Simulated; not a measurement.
# The vacancy V_Cl in ThCl4 (I4_1/amd) at charge +1, part 2 of 3

One charge state (+1) of a vacancy in ThCl4 (I4_1/amd), run in a cell of 40 host atoms with 1 Cl taken out.

Plane-wave PAW DFT, PBEsol; relaxation and single points of a defect supercell at fixed charge in a uniform background.

So far: Starting point; Relaxing the atoms, PBEsol.

## Step 2: Relaxing the atoms, PBEsol (continued)

Level of this step: plane-wave PAW DFT, PBEsol; relaxation of all atoms of a defect supercell at fixed charge in a uniform background.

Step by step:

```csv
step,energy less that of the first step (eV),largest force component (eV/Å)
1,0.0000,1.8972
2,-1.2241,0.7047
3,-1.5399,0.3733
4,-1.6487,0.1696
5,-1.6954,0.0733
6,-1.7111,0.0405
7,-1.7183,0.0107
8,-1.7187,0.0373
9,-1.7202,0.0133
```

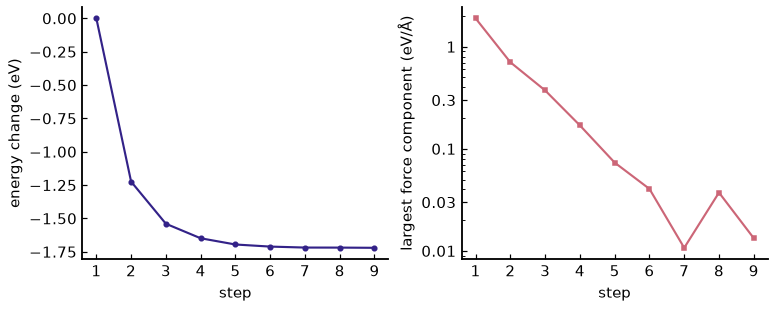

Energy and largest force along the relaxation.

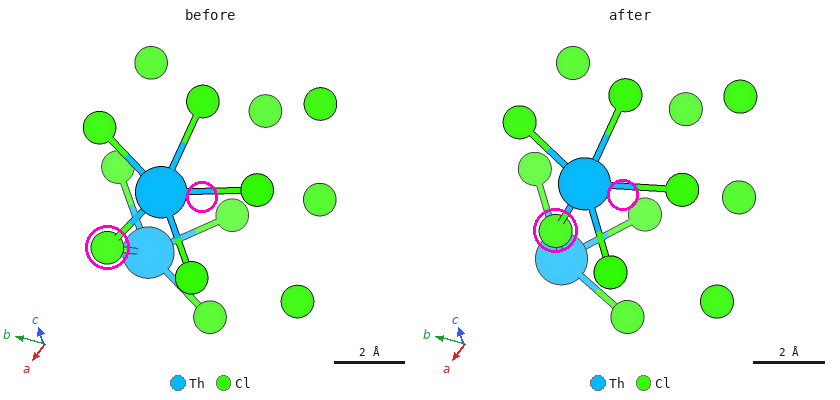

Before and after: the atoms that start within 5 Å of the centre. Cl23, which moves most, is ringed if it is among them. A ring with no atom in it marks the empty centre. Bonds to atoms that aren't drawn are left out.

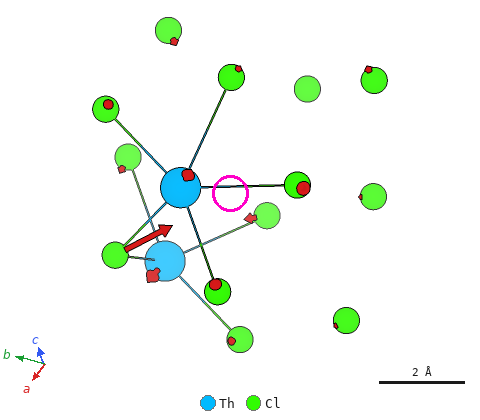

Displacements in the relaxation from the typed sites near the centre, exaggerated, the mean shift taken out; the longest in the cell stands for 0.95 Å. A ring marks the centre wherever it is empty. Bonds to atoms that aren't drawn are left out.

The atoms that moved most (Å, from the sites as typed, ahead of the random displacement, the mean shift of all atoms taken out):

| atom | dx | dy | dz | length |
| --- | --- | --- | --- | --- |
| Cl23 | -0.023 | 0.293 | -0.903 | 0.950 |
| Th4 | 0.000 | 0.275 | 0.317 | 0.420 |
| Cl37 | 0.009 | 0.419 | -0.002 | 0.419 |
| Cl24 | -0.277 | 0.197 | 0.126 | 0.363 |
| Th7 | 0.011 | -0.254 | -0.216 | 0.334 |
| Cl30 | 0.039 | -0.283 | -0.074 | 0.295 |
| Cl33 | -0.182 | -0.166 | -0.064 | 0.254 |
| Cl16 | -0.028 | -0.201 | 0.135 | 0.244 |

The relaxed structure:

```xyz
39
Lattice="0.0000 8.4476 7.4971 8.4476 0.0000 7.4971 8.4476 8.4476 0.0000" Properties=species:S:1:pos:R:3 pbc="T T T"
Th   12.7077    8.4172    5.5952
Th    8.4383    4.1950    9.4322
Th    4.2015    8.4123    5.6369
Th    8.4409   12.9320    9.6945
Th   -0.0069   -0.0260   -0.0184
Th    4.1853    4.2041    3.7771
Th    8.4521    8.1791    7.2868
Th   12.7003   12.6404   11.3189
Cl    8.5269    2.5972    6.9721
Cl    4.3885    6.8774    3.2422
Cl   12.6756   15.2896   10.7111
Cl   10.0214    8.3800    4.9784
Cl    5.7773    4.1217    8.8854
Cl   10.0002    8.3651   12.5656
Cl    5.8477   12.7443    8.9234
Cl    6.8466    4.0087    4.4379
Cl   11.0758    8.2509    7.9638
Cl   15.3580   12.6405   11.8616
Cl    2.6401    8.3758    8.0603
Cl   12.8008    5.7716    6.2060
Cl    8.5758   10.0264    2.4231
Cl    4.1538    5.7400    6.1823
Cl    8.4180   10.2938    9.0221
Cl    8.1643    7.0632    2.5546
Cl   12.5115   11.0543    6.1823
Cl    8.4973    6.9211    9.8098
Cl    4.2170   11.0597    6.2381
Cl   14.2355    8.5838    8.0199
Cl    1.5335    4.2089    4.3465
Cl    5.8231    8.1508    7.9774
Cl   10.0333   12.8048   11.9784
Cl    4.3185    1.5579    3.1825
Cl    8.2598    5.6102    6.8905
Cl   12.4993   10.0055   10.7285
Cl    8.5050   14.1082    7.1531
Cl   11.0943    4.3016    8.8584
Cl    6.8827    8.8522    5.0785
Cl   11.0405   12.7060    8.9607
Cl    6.9209    8.3695   12.5485
```

The largest force component ends at 0.0133 eV/Å, within the tolerance of 0.03 eV/Å. The energy fell by 1.72 eV, counted from the randomly displaced start.

Neighbours of the ideal centre at the end:

| atom | distance (Å) |
| --- | --- |
| Cl23 | 2.226 |
| Th7 | 2.945 |
| Cl35 | 3.011 |
| Th4 | 3.298 |
| Cl37 | 3.320 |
| Cl18 | 3.377 |
| Cl29 | 3.396 |
| Cl38 | 3.652 |
| Cl15 | 3.654 |

## Step 3: Levels and charges at this geometry

Defect states can disperse in a cell of this size, so the energy is taken again at a 2×2×2 shifted mesh, on the relaxed structure. This run also reports how far each state near the gap is spread.

The sampling is now a 2×2×2 shifted mesh.

File qp1.point/input.yaml:

```yaml
crystal:
  checkpoint: "../qp1.relax.run"
  host: checkpoint
total_charge: 1
basis:
  ecutwfc: 420
  xc_grid: 2
hamiltonian:
  xc: pbesol
kpoints:
  mp_grid: { grid: [2, 2, 2], shift: [0.5, 0.5, 0.5] }
scf:
  occupations: { method: fermi_dirac, width: 0.01 }
  max_iter: 60
output:
  forces: true
  eigenvalues: true
  charged_corrections:
    epsilon: [4.06, 4.06, 3.65]
    static_epsilon: [11.69, 11.69, 6.61]
    defect_position: [0.620679, 0.30619, 0.69381]
  eigenstates: { localisation: true }
  populations: true
  band_densities: [{ bands: [v1, v1] }, { bands: [c1, c1] }]
  write_density: true
  write_potential: true
  volumetric_format: npy
checkpoint:
  read: "../qp1.relax.run"
  write: "../qp1.point.run"
  compress: false
  write_wavefunctions: false
  write_every: 100000
```

Run with:

```bash
dft run input.yaml --threads 4 --pin off --max-ram 7536MiB --backend cpu --events-out ev --progress --plain --runs-dir out
```

Numbers of over 12 decimals in the logs are rounded to 6 here.

The program printed:

```text
[...]
crystal.checkpoint: the structure is that of <dir>, a `relax` run, at its step 9: its result, under pbesol at a charge of 1 e; 39 atoms read, 0 with a starting moment; crystal.structure_sha256 for this input is
Th: projections on atomic orbitals take those of the free atom [Xe 4f14 5d10] 5f0 6s2 6p6 6d2 7s2, of charge +0.00 (hamiltonian.pseudopotentials.projection_atoms); [...]
[...]
Crystal: 39 atoms, lattice volume = 1070.020 Å³
Basis set: ecut = 420 eV, 20853 PW (Γ), exchange–correlation on 160×160×160 points (8 copies of the dense FFT grid, shifted against one another)
Bands: 195, of which v1, the nominal top of the filled ones, is band 156 counted from 1 (155 counted from 0)
Symmetry: 1 space group operations
[...]
k-points: 4 of 8 (time reversal used)
[...]
Stability of the state it starts from, as read at its close in the unpolarized treatment: not read negative (Ritz values of 1 − χ₀K, real part plus size of imaginary part, from 1.0 to 1.5, by its mixing steps under no symmetry)
[...]
iter 1 solved again at ethr=3.02e-7 eV; its pass at ethr=3.10e-3 eV (dr2=9.41e-4 eV) is discarded
[...]
SCF iter   5: F=-137424.581141 eV  HF=-137424.581141 eV  |F-HF|=4.07e-8  |Δ(HF+E_count)|=   3.30e-7  Δρ=1.38e-6  dr2=5.01e-8  ethr=3.21e-11  ⟨swp⟩=12.0  Hψ=5948  notcnv=0
SCF 1 converged in 5 iterations: F = -137424.581141 eV  dr2 = 5.01e-8
[...]
SCF converged after 5 iterations
Free energy (F): -137424.581141 eV
[...]
Internal energy: -137424.581141 eV  (E = F + TS)
E sigma→0 (E₀):  -137424.581141 eV
Fermi energy:    5.743910 eV
[...]
--- Forces (eV/Å), atoms counted from 1 ---
  atom   1  Th     0.01582697     0.00555091     0.00993961
  atom   2  Th    -0.00401602     0.00808845    -0.00266184
  [... 1 atom left out ...]
  atom   4  Th     0.00006569     0.00404868     0.01044670
  [... 2 atoms left out ...]
  atom   7  Th     0.00337526    -0.02152345     0.00181531
  [... 4 atoms left out ...]
  atom  12  Cl    -0.00214422    -0.00443927    -0.00078234
  [... 2 atoms left out ...]
  atom  15  Cl    -0.00321197     0.00360076     0.00916749
  [... 2 atoms left out ...]
  atom  18  Cl     0.00168262    -0.00352813    -0.01140517
  [... 4 atoms left out ...]
  atom  23  Cl    -0.00713198    -0.00411783     0.00766257
  [... 5 atoms left out ...]
  atom  29  Cl     0.00359888    -0.00228678    -0.01050125
  [... 5 atoms left out ...]
  atom  35  Cl    -0.00713170    -0.00289754    -0.00145524
  [... 1 atom left out ...]
  atom  37  Cl    -0.00095521     0.00097444     0.00863010
  atom  38  Cl     0.00716318     0.00137601     0.01292566
  [... 1 atom left out ...]
  max |Σ_I F_I| component: 1.12e-4 eV/Å
[...]
F Makov-Payne    = n/a  (the rows are of the electrons' constant alone; dft place-levels tells what screens the charge)
[...]
--- Band table (eV) ---
[...]
[... further k-points left out ...]
--- Löwdin populations: 39 sites ---
  site symbol       q [e]
     0     Th     11.2025
     1     Th     11.1944
  [... 1 atom left out ...]
     3     Th     11.1874
  [... 2 atoms left out ...]
     6     Th     11.1671
  [... 4 atoms left out ...]
    11     Cl      7.1486
  [... 2 atoms left out ...]
    14     Cl      7.1486
  [... 2 atoms left out ...]
    17     Cl      7.1507
  [... 4 atoms left out ...]
    22     Cl      7.1299
  [... 5 atoms left out ...]
    28     Cl      7.1477
  [... 5 atoms left out ...]
    34     Cl      7.1552
  [... 1 atom left out ...]
    36     Cl      7.1523
    37     Cl      7.1497
  [... 1 atom left out ...]
  spilling = 0.003217 (of n_electrons = 312.000000)
--- Band densities, each state counted as filled ---
  window                                       electrons  max residual (eV)  cut levels
  bands: [v1, v1]                               2.000000             1.8e-9           0
  bands: [c1, c1]                               2.000000             4.1e-4           0
```

The job ended after 50 s (4 threads of Arm Neoverse V1, shared host; peak memory 3.7 GiB; 3.3 min of CPU time).

Under PBEsol at a 2×2×2 shifted mesh the largest force component on this structure is 0.02 eV/Å.

States next to the filling edge at the first k-point, on the run's own zero (eigenstates.tsv). The participation number counts the atoms that a state is spread over, of 39; bands count from 0.

```
spin  band  energy (eV)  occupation  participation  largest share on  share
both   150        3.554        2.00           24.1              Cl21   0.10
both   151        3.562        2.00           24.6              Cl25   0.08
both   152        3.615        2.00           27.9              Cl15   0.07
both   153        3.637        2.00           20.6              Cl28   0.09
both   154        3.653        2.00           17.3              Cl22   0.11
both   155        3.861        2.00           25.9              Cl21   0.07
both   156        7.646        0.00            4.4               Th7   0.41
both   157        7.686        0.00            4.6               Th7   0.42
both   158        7.705        0.00            4.0               Th7   0.46
both   159        7.727        0.00            8.8               Th7   0.24
both   160        7.737        0.00            8.0               Th7   0.27
```

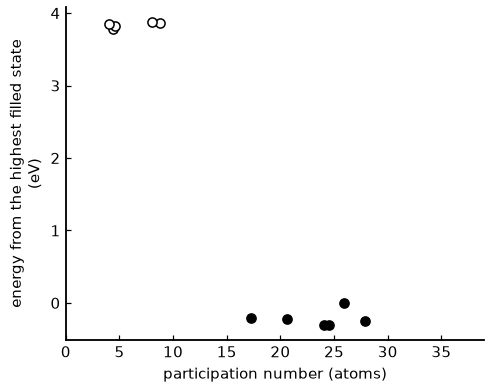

States next to the filling edge at the first k-point: energy against spread. Filled marks are occupied, open marks empty.

Under PBEsol at the first k-point of a 2×2×2 shifted mesh, the highest filled state is spread over 26 of 39 atoms, and the lowest empty one, 3.79 eV above it, is spread over 4 of 39 atoms.

Löwdin populations of the atoms near the centre, and their excess over far atoms of the same element, which can also hold differences between inequivalent host sites (the log counts sites from 0):

| atom | distance from the centre (Å) | electrons | excess |
| --- | --- | --- | --- |
| Cl23 | 2.23 | 7.130 | -0.011 |
| Th7 | 2.94 | 11.167 | -0.028 |
| Cl35 | 3.01 | 7.155 | 0.015 |
| Th4 | 3.30 | 11.187 | -0.008 |
| Cl37 | 3.32 | 7.152 | 0.012 |
| Cl18 | 3.38 | 7.151 | 0.010 |
| Cl29 | 3.40 | 7.148 | 0.007 |
| Cl38 | 3.65 | 7.150 | 0.009 |

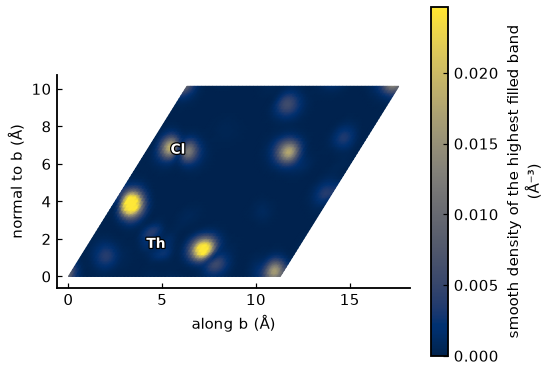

Smooth density of the highest filled band in the bc plane at fractional x = 0.621, through the centre, with atoms of Th and Cl within 0.45 Å of it.

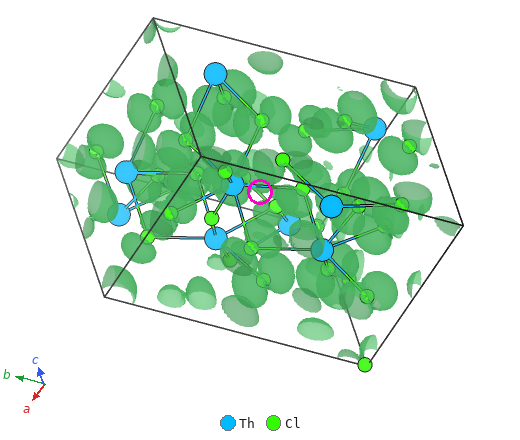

Surface of smooth density of the highest filled band = 0.0046 Å⁻³, which holds about 70 % of the integral of its size. A ring marks the centre wherever it is empty. Bonds to atoms that aren't drawn are left out.

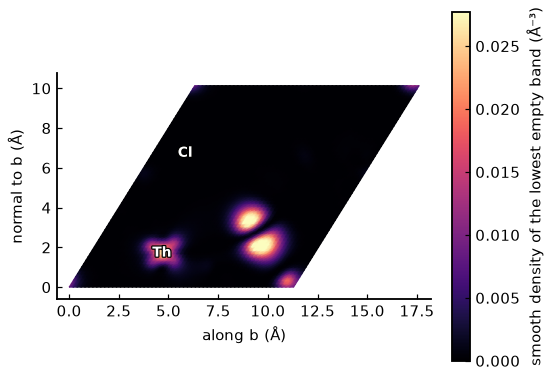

Smooth density of the lowest empty band in the bc plane at fractional x = 0.621, through the centre, with atoms of Th and Cl within 0.45 Å of it.

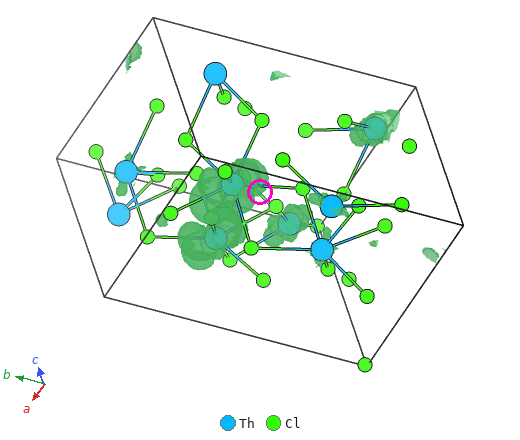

Surface of smooth density of the lowest empty band = 0.016 Å⁻³, which holds about 70 % of the integral of its size. A ring marks the centre wherever it is empty. Bonds to atoms that aren't drawn are left out.

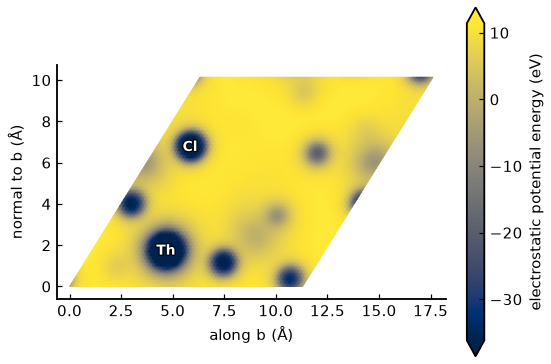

Electrostatic potential energy in the bc plane at fractional x = 0.621, through the centre, with atoms of Th and Cl within 0.45 Å of it. With pseudopotentials it is smooth inside the atoms' cores, unlike the true potential.

[end of part 2 of 3]

[Logs are printed without paths, hosts, clocks, repeated set-up lines and the standing remarks that a program may print on its own settings, such as how far it seeks lower states.]

[Hosts, paths, dates, database ids (printed as entryN), source tags and the programs' standing remarks are cut or masked in the printed files.]

[A defect's name tells the site on which it was built; relaxed atoms can leave that site.]

[For some hosts the program warned that the k-mesh of the response run may be too coarse for force constants and the static dielectric constant; such warnings are not shown here.]
